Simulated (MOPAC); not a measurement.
# AM1 run of NCO (nco radical)

Wanted: a structure relaxation of NCO (nco radical). 

The calculation is run with MOPAC 23.2.5.

9 further runs of the same task are left out: 1 that didn't finish, 8 set aside as unsound or not needed.

**Experimental background.**

NIST CCCBDB quotes, for the gas: dipole moment 0.64 D.

The runs below are set against these values where they give the same quantity.

## (1) The structure to begin with

NCO has 3 atoms, charge 0, and is taken as a doublet. As SMILES, `[N]=C=O`. All atoms were displaced at random from a relaxed shape. The run starts from this shape.

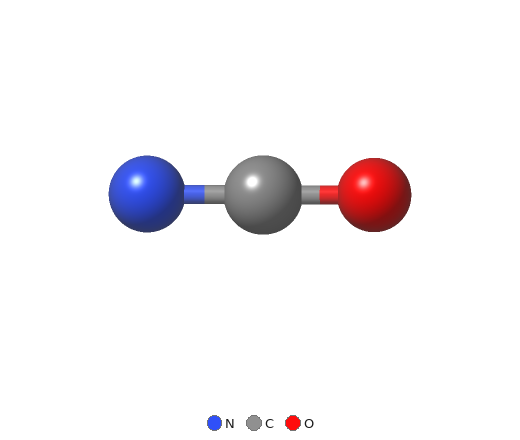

Viewed from a chosen angle; nitrogen blue, carbon grey, oxygen red.

## (2) A geometry optimisation at AM1

Contents of run.mop:

```
AM1 EF PRECISE DISP CYCLES=300 UHF GNORM=0.01 GRADIENTS AUX(PRECISION=6) THREADS=1
CNO optimise

N      0.970306 1     0.419135 1     0.584701 1
C     -0.007687 1    -0.008577 1    -0.010163 1
O     -0.943507 1    -0.425014 1    -0.572219 1
```

Launch:

```bash
$ mopac run.mop
```

run.out:

```text
MOPAC v23.2.5
AM1 CALCULATION RESULTS
[...]
 *  GNORM      - EXIT WHEN GRADIENT NORM DROPS BELOW 0.010
[...]
           Empirical Formula: C N O  =     3 atoms
      MOLECULAR POINT GROUP   :   C*v
[...]
 CYCLE:     1 TIME:   0.000 TIME LEFT:  2.00D  GRAD.:   158.713 HEAT:  37.02402
[...]
 CYCLE:     9 TIME:   0.000 TIME LEFT:  2.00D  GRAD.:     0.009 HEAT:  33.71341
[...]
     SCF FIELD WAS ACHIEVED
[...]
                              SUM =         33.71341 KCAL/MOL = FINAL HEAT OF FORMATION
          TOTAL ENERGY            =       -652.75446 EV
          ELECTRONIC ENERGY       =      -1229.12769 EV
          CORE-CORE REPULSION     =        576.37323 EV
          COSMO AREA              =         69.33 SQUARE ANGSTROMS
          COSMO VOLUME            =         50.93 CUBIC ANGSTROMS
          GRADIENT NORM           =          0.00877          =       0.00506 PER ATOM
          IONIZATION POTENTIAL    =         11.452404 EV
          ALPHA SOMO LUMO (EV)    =        -12.133  0.533
          BETA  SOMO LUMO (EV)    =        -11.452 -2.720
          NO. OF ALPHA ELECTRONS  =          8
          NO. OF BETA  ELECTRONS  =          7
          MOLECULAR WEIGHT        =         42.0171         POINT GROUP:  C*v
[...]
                             CARTESIAN COORDINATES
   1    N        0.989877119     0.428937205     0.595364256
   2    C        0.003585595    -0.006131884    -0.000825980
   3    O       -0.971585841    -0.436304030    -0.590286088
           Empirical Formula: C N O  =     3 atoms
      MOLECULAR POINT GROUP   :   C*v
[...]
              NET ATOMIC CHARGES AND DIPOLE CONTRIBUTIONS
  ATOM NO.   TYPE          CHARGE      No. of ELECS.   s-Pop       p-Pop
    1          N          -0.043269        5.0433     1.86759     3.17568
    2          C           0.118837        3.8812     1.27764     2.60352
    3          O          -0.075568        6.0756     1.91072     4.16485
 DIPOLE           X         Y         Z       TOTAL
 POINT-CHG.     0.149     0.066     0.090     0.186
 HYBRID        -0.534    -0.235    -0.323     0.667
 SUM           -0.385    -0.170    -0.233     0.481
[...]
                    (S**2)  =    0.815131
[...]
 * JOB ENDED NORMALLY *
[...]
```

It took 0.04 s on 1 thread of Arm Neoverse V1, shared host.

Steps, from the record of the run:

| step | energy from the first frame kept (eV) | largest force (eV/Å) |
| --- | --- | --- |
| 0 | 0.0000 | 5.5841 |
| 1 | -0.1279 | 1.8389 |
| 2 | -0.1311 | 1.3939 |
| 3 | -0.1435 | 0.0674 |
| 4 | -0.1436 | 0.0117 |
| 5 | -0.1436 | 0.0030 |
| 6 | -0.1436 | 0.0007 |
| 7 | -0.1436 | 0.0005 |
| 8 | -0.1436 | 0.0003 |

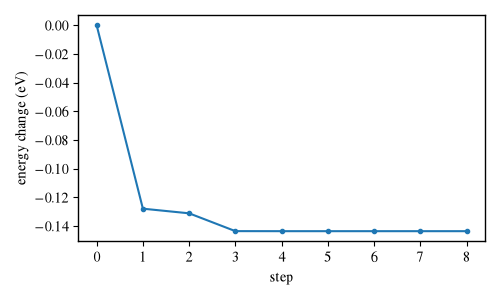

Energy along the run.

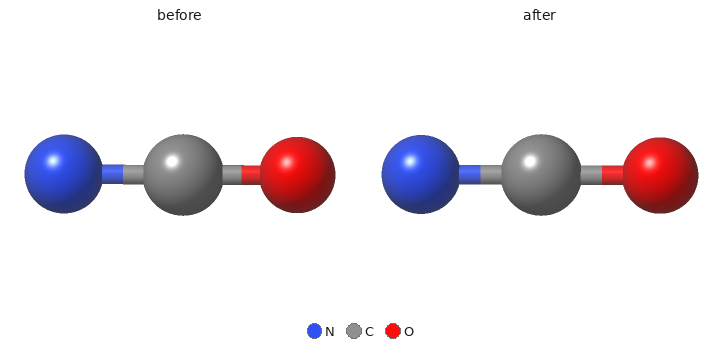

Before and after, at one scale.

After the run. Bond lengths: N1–C2 1.232 Å, C2–O3 1.218 Å. Angles: N1–C2–O3 180.0°.

## (3) Results

Level: AM1.

| quantity | value |
| --- | --- |
| total energy at the end | -23.98828 Eh |
| dipole moment | 0.48 D |
| HOMO energy (over α and β) | -11.45 eV |
| LUMO energy (over α and β) | -2.72 eV |
| heat of formation | 33.7 kcal/mol |
| ⟨S²⟩ | 0.815 |

At the final geometry: Bond lengths: N1–C2 1.232 Å, C2–O3 1.218 Å. Angles: N1–C2–O3 180.0°. The optimisation took 8 steps and changed the energy by -0.144 eV. Experiment gives 0.64 D for the dipole moment (NIST CCCBDB), so the computed value is 0.16 D (25 %) too low.
